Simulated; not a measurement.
# Preparing Li2CdCl4 (Imma) as a host crystal, part 2 of 3

Aim: the runs on the perfect crystal Li2CdCl4 (Imma) that a defect calculation needs first.

Plane-wave PAW DFT, PBEsol; relaxation of the host's cell and atoms; PAW set soft_1 (the session's first sound run).

So far: The starting structure; Host cell relaxation. The relaxed cell has a, b, c = 7.381, 7.622, 10.470 Å (conventional setting).

### Step 3. Dielectric tensors of the host

The response to a uniform electric field gives the electronic dielectric tensor.

This step: plane-wave PAW DFPT, PBEsol; dielectric tensors, Born charges and zone-centre modes of the host; PAW set soft_1.

Input file eps/input.yaml:

```yaml
crystal:
  lattice:
    - [-3.6905362598, 3.8107975335, 5.2351251518]
    - [3.6905362598, -3.8107975335, 5.2351251518]
    - [3.6905362598, 3.8107975335, -5.2351251518]
  atoms:
    - { symbol: Li, position: [0.8921133858, 0.1421133858, 0.75] }
    - { symbol: Li, position: [0.5, 0.0, 0.0] }
    - { symbol: Li, position: [0.5, 0.5, 0.5] }
    - { symbol: Li, position: [0.1078866142, 0.8578866142, 0.25] }
    - { symbol: Cd, position: [0.5, 0.5, 0.0] }
    - { symbol: Cd, position: [0.0, 0.5, 0.5] }
    - { symbol: Cl, position: [0.2739801613, 0.255167971, 0.0188121904] }
    - { symbol: Cl, position: [0.7462188889, 0.249326891, 0.0031080021] }
    - { symbol: Cl, position: [0.7363557806, 0.255167971, 0.4811878096] }
    - { symbol: Cl, position: [0.7462188889, 0.7431108868, 0.4968919979] }
    - { symbol: Cl, position: [0.2537811111, 0.2568891132, 0.5031080021] }
    - { symbol: Cl, position: [0.2636442194, 0.744832029, 0.5188121904] }
    - { symbol: Cl, position: [0.2537811111, 0.750673109, 0.9968919979] }
    - { symbol: Cl, position: [0.7260198387, 0.744832029, 0.9811878096] }
basis:
  ecutwfc: 420
hamiltonian:
  xc: pbesol
  pseudopotentials: { kind: paw, paw: { folder: soft_1 }, xc_functional: pbe }
kpoints:
  mp_grid: { grid: [5, 5, 5] }
scf:
  occupations: { method: fixed }
  max_iter: 100
phonons:
  method: dfpt
  dielectric: true
  rigid_motions: translations
```

On the command line:

```sh
> dft run input.yaml --threads 4 --pin off --max-ram 15073MiB --backend cpu --events-out ev --progress --plain --runs-dir out
```

Numbers of over 12 decimals in the logs are rounded to 6 here.

Log:

```text
[...]
Crystal: 14 atoms, lattice volume = 294.505 Å³
Basis set: ecut = 420 eV, 5769 PW (Γ), exchange–correlation on 100×100×100 points (8 copies of the dense FFT grid, shifted against one another)
Bands: 68, of which v1, the nominal top of the filled ones, is band 54 counted from 1 (53 counted from 0)
Symmetry: 8 space group operations
k-points: 63 of 125 (irreducible under 1 space group operation, time reversal used)
[...]
SCF iter   1: F=—  HF=-25696.106187 eV  |F-HF|=—  |Δ(HF+E_count)|=         —  Δρ=7.73e-2  dr2=2.27e1  ethr=3.10e-3  ⟨swp⟩=4.5  Hψ=14818  notcnv=0  defer=752
[...]
SCF iter  12: F=-25687.849197 eV  HF=-25687.849197 eV  |F-HF|=3.27e-11  |Δ(HF+E_count)|=  3.78e-10  Δρ=9.39e-8  dr2=3.80e-11  ethr=1.00e-12  ⟨swp⟩=22.7  Hψ=35711  notcnv=0
SCF 1 converged in 12 iterations: F = -25687.849197 eV  dr2 = 3.80e-11
[...]
NSCF: frozen V_eff on 12 k-points
DFPT response loops at Γ: preconditioner auto → Resta (q_TF=auto, 2.308 Å⁻¹)  ε∞=4.0 (no band partly filled); β = 1.00, the filter's whole step (`scf.mixing.beta` (0.50) is not read by the response loops at its default; [...]
SCF converged after 12 iterations
Free energy (F): -25687.849197 eV
[...]
Internal energy: -25687.849197 eV  (E = F + TS)
E sigma→0 (E₀):  -25687.849197 eV
Fermi energy:    2.597891 eV
[...]
--- Band table (eV; the first three rows and the last of 63) ---
[...]
[... further k-points left out ...]
--- Phonons (Γ-DFPT): 15 representative perturbations + reference, on 63 of 125 k-points (Σ response iterations 56) ---
  k mesh reduced under 1 symmetry operation, with k and −k counted as one. Each operation leaves every solved perturbation unchanged. A smaller set is not considered because the run solves the response to a homogeneous field
  ASR residual: 7.803e-5 → 0.000e0 eV/Å²; symmetrization residual: 4.408e-6 eV/Å²
  ASR residual per site (eV/Å²): 9.88e-6 1.82e-5 1.82e-5 9.88e-6 2.76e-5 2.76e-5 7.80e-5 3.78e-5 7.80e-5 3.78e-5 3.78e-5 7.80e-5 3.78e-5 7.80e-5
  Γ frequencies (cm⁻¹): 0.00 0.00 0.00 46.90 52.78 72.27 79.68 82.32 91.60 91.71 92.64 94.66 106.38 109.65 122.22 129.10 135.20 147.07 149.94 159.04 168.37 171.34 172.94 186.00 193.30 200.52 204.51 206.06 210.57 227.47 235.86 242.36 244.10 247.71 270.40 [...]
  ε∞ (high-frequency dielectric tensor):
        3.060916     0.000000    -0.000000
       -0.000000     3.226058     0.000000
       -0.000000    -0.000000     3.169861
  ε⁰ (static dielectric tensor: ions relaxed, cell fixed):
        7.838099     0.000000    -0.000000
        0.000000     7.607022     0.000000
       -0.000000     0.000000     7.092637
  ε⁰ − ε∞ (ionic part):
        4.777183     0.000000    -0.000000
        0.000000     4.380965     0.000000
       -0.000000     0.000000     3.922776
  softest optical mode at Γ: 46.90 cm⁻¹; the repairs (sum rule, projections) moved no ω² at Γ by more than (2.84 cm⁻¹)²
  Born effective charges Z* (e; rows j = field, columns β = displacement):
    site 0:
         1.20630    0.00000   -0.00000
         0.00000    1.09820    0.00000
        -0.00000    0.00000    1.16340
    site 1:
         1.18970   -0.00000    0.21336
        -0.00000    1.10123    0.00000
         0.26646    0.00000    1.13004
    site 2:
         1.18970   -0.00000   -0.21336
        -0.00000    1.10123    0.00000
        -0.26646    0.00000    1.13004
    site 3:
         1.20630   -0.00000   -0.00000
        -0.00000    1.09820    0.00000
        -0.00000    0.00000    1.16340
    site 4:
         1.91247    0.00000   -0.00000
         0.00000    2.58776   -0.15460
        -0.00000   -0.14642    2.24509
    site 5:
         1.91247   -0.00000   -0.00000
        -0.00000    2.58776    0.15460
        -0.00000    0.14642    2.24509
    site 6:
        -0.87675    0.00000    0.00000
         0.00000   -1.12274   -0.08770
         0.00000   -0.10742   -1.30775
    site 7:
        -1.27748    0.00000    0.14773
         0.00000   -1.27086    0.00000
         0.12642    0.00000   -0.96151
    site 8:
        -0.87675   -0.00000    0.00000
        -0.00000   -1.12274    0.08770
         0.00000    0.10742   -1.30775
    site 9:
        -1.27748    0.00000   -0.14773
         0.00000   -1.27086    0.00000
        -0.12642    0.00000   -0.96151
    site 10:
        -1.27748   -0.00000   -0.14773
[...]
site 11:
[...]
site 12:
[...]
site 13:
[...]
Z* charge neutrality: 5.543e-5 e pre-enforcement
  k-mesh period / interband length: 36.9 Å / 1.48 Å = 24.99 at k = (0.0000, 0.0000, 0.0000), direct gap 3.664 eV — 14 or more, which is no proof of convergence
  optical modes at Γ without the LO–TO term, one row a degenerate level:
      ω (cm⁻¹)  modes    IR ((D/Å)²/amu)
[...]
optical modes at Γ + LO–TO along q̂ = [1.0000, 0.0000, 0.0000]:
      ω (cm⁻¹)  modes    IR ((D/Å)²/amu)
[...]
optical modes at Γ + LO–TO along q̂ = [0.0000, 1.0000, 0.0000]:
      ω (cm⁻¹)  modes    IR ((D/Å)²/amu)
[...]
optical modes at Γ + LO–TO along q̂ = [0.0000, 0.0000, 1.0000]:
      ω (cm⁻¹)  modes    IR ((D/Å)²/amu)
[...]
238.51      1             0.0614
        242.36      1             0.0000
        244.10      1             1.3094
        270.40      1            11.5089
        278.25      1             0.0000
        284.75      1             1.9819
        285.10      1            10.3475
        291.18      1             1.6239
        302.41      1             0.0000
        340.89      1             0.0000
        352.21      1             3.7507
        368.40      1            22.5625
```

Wall time 15 min (4 threads of Arm Neoverse V2, shared host); peak memory 4.7 GiB.

In the SCF lines HF is the Harris–Foulkes energy and dr2 the Hartree energy of the density residual, in eV; the loop may stop once dr2 is under the threshold and the program's other checks hold. Hψ counts applications of the Hamiltonian.

Electronic dielectric tensor:

```
3.06 0.00 0.00
0.00 3.23 0.00
0.00 0.00 3.17
```

Static dielectric tensor:

```
7.84 0.00 0.00
0.00 7.61 0.00
0.00 0.00 7.09
```

The principal values of the electronic dielectric tensor are 3.06, 3.17 and 3.23. The principal values of the static dielectric tensor are 7.09, 7.61 and 7.84.

### Step 4. Primitive cell on a dense mesh

A dense mesh gives the host's converged energy, against which the supercell's sampling is tested.

This step: plane-wave PAW DFT, PBEsol; single point of the host's primitive cell on a dense mesh; PAW set soft_1.

dense/input.yaml, as its differences from eps/input.yaml of step 3:

```diff
@@ -22,2 +22,3 @@
   ecutwfc: 420
+  xc_grid: 2
 hamiltonian:
@@ -28,7 +29,3 @@
 scf:
-  occupations: { method: fixed }
-  max_iter: 100
-phonons:
-  method: dfpt
-  dielectric: true
-  rigid_motions: translations
+  occupations: { method: fermi_dirac, width: 0.01 }
+  max_iter: 80
```

Log:

```text
[...]
Crystal: 14 atoms, lattice volume = 294.505 Å³
Basis set: ecut = 420 eV, 5769 PW (Γ), exchange–correlation on 100×100×100 points (8 copies of the dense FFT grid, shifted against one another)
Bands: 68, of which v1, the nominal top of the filled ones, is band 54 counted from 1 (53 counted from 0)
Symmetry: 8 space group operations
[...]
k-points: 27 of 125
[...]
SCF iter   1: F=—  HF=-25696.103131 eV  |F-HF|=—  |Δ(HF+E_count)|=         —  Δρ=7.72e-2  dr2=2.25e1  ethr=3.10e-3  ⟨swp⟩=9.0  Hψ=8825  notcnv=0  defer=43
[...]
SCF iter   9: F=-25687.849197 eV  HF=-25687.849197 eV  |F-HF|=1.59e-8  |Δ(HF+E_count)|=   7.19e-7  Δρ=3.22e-6  dr2=4.96e-8  ethr=2.73e-10  ⟨swp⟩=3.9  Hψ=4101  notcnv=0
SCF 1 converged in 9 iterations: F = -25687.849197 eV  dr2 = 4.96e-8
[...]
SCF converged after 9 iterations
Free energy (F): -25687.849197 eV
[...]
Internal energy: -25687.849197 eV  (E = F + TS)
E sigma→0 (E₀):  -25687.849197 eV
Fermi energy:    4.430019 eV
[...]
```

Elapsed: 6.6 s, on 4 threads; peak memory 0.96 GiB.

### Step 5. Self-consistent run

This step: plane-wave PAW DFT, PBEsol; single point of the defect-free supercell, a test of its k-points; PAW set soft_1.

System of this step: Li2CdCl4 (Imma). The structure is orthorhombic, space group Imma (No. 74). Conventional cell: a = 7.381 Å, b = 7.622 Å, c = 10.470 Å, α = 90.00°, β = 90.00°, γ = 90.00°. Nearest to Li lie 4 Cl at 2.37 to 2.41 Å. Li has 6 Cl at 2.55 to 2.58 Å nearest. Nearest to Cd lie 6 Cl at 2.57 to 2.64 Å. Cl has 3 Li at 2.37 to 2.55 Å and 1 Cd at 2.57 Å nearest. Nearest to Cl lie 2 Li at 2.41 to 2.58 Å and 2 Cd at 2.64 Å. Farther neighbours and most contacts between anions are not listed.

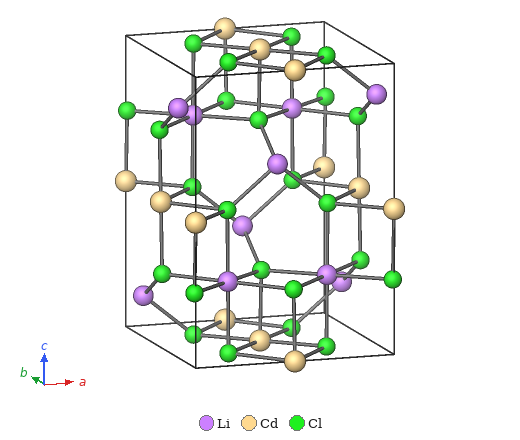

The cell of this step (lithium purple, cadmium orange, chlorine green). Some periodic images of atoms are drawn too.

Input file pristine.sampling/input.yaml:

```yaml
crystal:
  lattice:
    - [7.3810725197, 0.0, 0.0]
    - [0.0, 7.6215950669, 0.0]
    - [0.0, 0.0, 10.4702503035]
  atoms:
    - { symbol: Li, position: [0.0, 0.75, 0.1421133858] }
    - { symbol: Li, position: [0.5, 0.25, 0.6421133858] }
    - { symbol: Li, position: [0.25, 0.75, 0.75] }
    - { symbol: Li, position: [0.75, 0.25, 0.25] }
    - { symbol: Li, position: [0.25, 0.25, 0.25] }
    - { symbol: Li, position: [0.75, 0.75, 0.75] }
    - { symbol: Li, position: [0.0, 0.25, 0.8578866142] }
    - { symbol: Li, position: [0.5, 0.75, 0.3578866142] }
    - { symbol: Cd, position: [0.0, 0.0, 0.5] }
    - { symbol: Cd, position: [0.5, 0.5, 0.0] }
    - { symbol: Cd, position: [0.0, 0.5, 0.5] }
    - { symbol: Cd, position: [0.5, 0.0, 0.0] }
    - { symbol: Cl, position: [0.0, 0.0188121904, 0.255167971] }
    - { symbol: Cl, position: [0.5, 0.5188121904, 0.755167971] }
    - { symbol: Cl, position: [0.2531080021, 0.75, 0.9962188889] }
    - { symbol: Cl, position: [0.7531080021, 0.25, 0.4962188889] }
    - { symbol: Cl, position: [0.0, 0.4811878096, 0.255167971] }
    - { symbol: Cl, position: [0.5, 0.9811878096, 0.755167971] }
    - { symbol: Cl, position: [0.2468919979, 0.25, 0.4962188889] }
    - { symbol: Cl, position: [0.7468919979, 0.75, 0.9962188889] }
    - { symbol: Cl, position: [0.2531080021, 0.25, 0.0037811111] }
    - { symbol: Cl, position: [0.7531080021, 0.75, 0.5037811111] }
    - { symbol: Cl, position: [0.0, 0.5188121904, 0.744832029] }
    - { symbol: Cl, position: [0.5, 0.0188121904, 0.244832029] }
    - { symbol: Cl, position: [0.2468919979, 0.75, 0.5037811111] }
    - { symbol: Cl, position: [0.7468919979, 0.25, 0.0037811111] }
    - { symbol: Cl, position: [0.0, 0.9811878096, 0.744832029] }
    - { symbol: Cl, position: [0.5, 0.4811878096, 0.244832029] }
basis:
  ecutwfc: 420
  xc_grid: 2
hamiltonian:
  xc: pbesol
  pseudopotentials: { kind: paw, paw: { folder: soft_1 }, xc_functional: pbe }
kpoints:
  mp_grid: { grid: [1, 1, 1], shift: [0.25, 0.25, 0.25] }
scf:
  occupations: { method: fermi_dirac, width: 0.01 }
  max_iter: 80
```

Log:

```text
[...]
Crystal: 28 atoms, lattice volume = 589.010 Å³
Basis set: ecut = 420 eV, 11523 PW (Γ), exchange–correlation on 100×108×144 points (8 copies of the dense FFT grid, shifted against one another)
Bands: 136, of which v1, the nominal top of the filled ones, is band 108 counted from 1 (107 counted from 0)
Symmetry: 4 space group operations
k-points: 1
[...]
SCF iter   1: F=—  HF=-51392.257839 eV  |F-HF|=—  |Δ(HF+E_count)|=         —  Δρ=7.74e-2  dr2=4.56e1  ethr=3.10e-3  ⟨swp⟩=8.0  Hψ=618  notcnv=0  defer=8
[...]
SCF iter   9: F=-51375.725886 eV  HF=-51375.725886 eV  |F-HF|=5.80e-8  |Δ(HF+E_count)|=   1.58e-6  Δρ=4.05e-6  dr2=1.30e-7  ethr=2.73e-10  ⟨swp⟩=4.0  Hψ=309  notcnv=0
SCF 1 converged in 9 iterations: F = -51375.725886 eV  dr2 = 1.30e-7
[...]
SCF converged after 9 iterations
Free energy (F): -51375.725886 eV
[...]
Internal energy: -51375.725886 eV  (E = F + TS)
E sigma→0 (E₀):  -51375.725886 eV
Fermi energy:    4.759361 eV
[...]
```

The job ended after 1.8 s (4 threads; peak memory 0.75 GiB).

Numbers from this step:

```yaml
energy_over_dense_mesh: -9.82e-4 eV/atom
```

### Step 6. Defect free supercell relaxed from its symmetric sites

This cell, the one that will hold the defects, is built from the relaxed host. Its coarser k-points can move the atoms a little, so it is relaxed from the symmetric sites, as the reference for the test of stability.

This step: plane-wave PAW DFT, PBEsol; relaxation of the defect-free supercell from its symmetric sites; PAW set soft_1.

pristine.symmetric/input.yaml, as its differences from pristine.sampling/input.yaml of step 5:

```diff
@@ -45 +45,12 @@
   max_iter: 80
+output:
+  forces: true
+relax:
+  f_tol: 0.01
+  max_steps: 60
+  escape_saddle: false
+checkpoint:
+  write: "../pristine.symmetric.run"
+  compress: false
+  write_wavefunctions: false
+  write_every: 100000
```

Log:

```text
[...]
Crystal: 28 atoms, lattice volume = 589.010 Å³
Basis set: ecut = 420 eV, 11523 PW (Γ), exchange–correlation on 100×108×144 points (8 copies of the dense FFT grid, shifted against one another)
Bands: 136, of which v1, the nominal top of the filled ones, is band 108 counted from 1 (107 counted from 0)
Symmetry: 4 space group operations
k-points: 1
[...]
SCF iter   1: F=—  HF=-51392.257840 eV  |F-HF|=—  |Δ(HF+E_count)|=         —  Δρ=7.74e-2  dr2=4.56e1  ethr=3.10e-3  ⟨swp⟩=8.0  Hψ=618  notcnv=0  defer=8
[...]
SCF iter   8: F=-51375.725885 eV  HF=-51375.725884 eV  |F-HF|=6.99e-7  |Δ(HF+E_count)|=   8.30e-6  Δρ=1.18e-5  dr2=1.46e-6  ethr=1.16e-9  ⟨swp⟩=5.0  Hψ=471  notcnv=0
SCF 1 converged in 8 iterations: F = -51375.725885 eV  dr2 = 1.46e-6
[...]
relax step   1: F+E_penalty+E_count = -51375.72588510 eV  Δ(F+E_penalty+E_count) = +0.000e0 eV  max|allowed force component| = 1.114e-2 eV/Å  Δτ_max = 0.0000 Å  (8 SCF iters, dr2 threshold 2.50e-6 eV, accepted)
[...]
SCF iter   4: F=-51375.726108 eV  HF=-51375.726108 eV  |F-HF|=6.42e-9  |Δ(HF+E_count)|=   2.67e-7  Δρ=2.72e-6  dr2=4.32e-8  ethr=4.63e-11  ⟨swp⟩=5.0  Hψ=480  notcnv=0
SCF 2 converged in 4 iterations: F = -51375.726108 eV  dr2 = 4.32e-8
relax step   2: F+E_penalty+E_count = -51375.72610784 eV  Δ(F+E_penalty+E_count) = -2.227e-4 eV  max|allowed force component| = 5.639e-3 eV/Å  Δτ_max = 0.0029 Å  (4 SCF iters, accepted)
SCF converged after 4 iterations
Free energy (F): -51375.726108 eV
[...]
Internal energy: -51375.726108 eV  (E = F + TS)
E sigma→0 (E₀):  -51375.726108 eV
Fermi energy:    4.759000 eV
[...]
--- Forces (eV/Å), atoms counted from 1 ---
  atom   1  Li     0.00033064    -0.00108111     0.00070702
  atom   2  Li     0.00033064    -0.00108111     0.00070702
  atom   3  Li     0.00000000     0.00000000     0.00000000
  atom   4  Li     0.00000000     0.00000000     0.00000000
  atom   5  Li     0.00000000     0.00000000     0.00000000
  atom   6  Li     0.00000000     0.00000000     0.00000000
  atom   7  Li    -0.00033064     0.00108111    -0.00070702
  atom   8  Li    -0.00033064     0.00108111    -0.00070702
  atom   9  Cd     0.00000000     0.00000000     0.00000000
  atom  10  Cd     0.00000000    -0.00000000     0.00000000
  atom  11  Cd     0.00000000     0.00000000    -0.00000000
  atom  12  Cd     0.00000000     0.00000000     0.00000000
  atom  13  Cl     0.00121317    -0.00099594    -0.00032061
  atom  14  Cl     0.00121317    -0.00099594    -0.00032061
  atom  15  Cl     0.00083184     0.00563872     0.00010975
  atom  16  Cl     0.00083184     0.00563872     0.00010975
  atom  17  Cl     0.00080708    -0.00071790    -0.00187564
  atom  18  Cl     0.00080708    -0.00071790    -0.00187564
  atom  19  Cl    -0.00157592    -0.00403762     0.00022269
  atom  20  Cl    -0.00157592    -0.00403762     0.00022269
  atom  21  Cl     0.00157592     0.00403762    -0.00022269
  atom  22  Cl     0.00157592     0.00403762    -0.00022269
  atom  23  Cl    -0.00080708     0.00071790     0.00187564
  atom  24  Cl    -0.00080708     0.00071790     0.00187564
  atom  25  Cl    -0.00083184    -0.00563872    -0.00010975
  atom  26  Cl    -0.00083184    -0.00563872    -0.00010975
  atom  27  Cl    -0.00121317     0.00099594     0.00032061
  atom  28  Cl    -0.00121317     0.00099594     0.00032061
  max |Σ_I F_I| component: 8.67e-19 eV/Å
--- Relaxed structure (2 steps of the walk, 2 accepted, 0 SCFs on fresh bases) ---
  F+E_penalty+E_count = -51375.72610784 eV   max|allowed force component| = 5.639e-3 eV/Å
  atoms:
    - { symbol: Li, position: [7.393773880315573e-5, 0.749862, 0.142066] }
    - { symbol: Li, position: [0.500074, 0.249862, 0.642066] }
    - { symbol: Li, position: [0.25, 0.750000, 0.75] }
    - { symbol: Li, position: [0.750000, 0.25, 0.25] }
    - { symbol: Li, position: [0.25, 0.25, 0.25] }
    - { symbol: Li, position: [0.750000, 0.750000, 0.75] }
    - { symbol: Li, position: [-7.393773880315572e-5, 0.250138, 0.857934] }
    - { symbol: Li, position: [0.499926, 0.750138, 0.357934] }
    - { symbol: Cd, position: [0, 0.0, 0.5] }
    - { symbol: Cd, position: [0.5, 0.5, 0.0] }
    - { symbol: Cd, position: [0, 0.5, 0.5] }
    - { symbol: Cd, position: [0.5, 0.0, 0] }
    - { symbol: Cl, position: [-5.728175601774052e-5, 0.018682, 0.255107] }
    - { symbol: Cl, position: [0.499943, 0.518682, 0.755107] }
    - { symbol: Cl, position: [0.253144, 0.750353, 0.996123] }
    - { symbol: Cl, position: [0.753144, 0.250353, 0.496123] }
    - { symbol: Cl, position: [-0.000118, 0.481065, 0.255070] }
    - { symbol: Cl, position: [0.499882, 0.981065, 0.755070] }
    - { symbol: Cl, position: [0.246832, 0.249654, 0.496327] }
    - { symbol: Cl, position: [0.746832, 0.749654, 0.996327] }
    - { symbol: Cl, position: [0.253168, 0.250346, 0.003673] }
    - { symbol: Cl, position: [0.753168, 0.750346, 0.503673] }
    - { symbol: Cl, position: [0.000118, 0.518935, 0.744930] }
    - { symbol: Cl, position: [0.500118, 0.018935, 0.244930] }
    - { symbol: Cl, position: [0.246856, 0.749647, 0.503877] }
    - { symbol: Cl, position: [0.746856, 0.249647, 0.003877] }
    - { symbol: Cl, position: [5.728175601774053e-5, 0.981318, 0.744893] }
    - { symbol: Cl, position: [0.500057, 0.481318, 0.244893] }
```

Wall time 3.1 s (4 threads); peak memory 0.78 GiB; 11 s of CPU time.

Hardly anything moved in the relaxation; the energy changed by under 0.2 meV an atom.

[end of part 2 of 3]

[Logs are printed without paths, hosts, clocks, repeated set-up lines and the standing remarks that a program may print on its own settings, such as how far it seeks lower states.]

[Hosts, paths, dates, database ids (printed as entryN), source tags and the programs' standing remarks are cut or masked in the printed files.]

[Runs of the host that timed out are not shown.]

[For some hosts the program warned that the k-mesh of the response run may be too coarse for force constants and the static dielectric constant; such warnings are not always shown.]
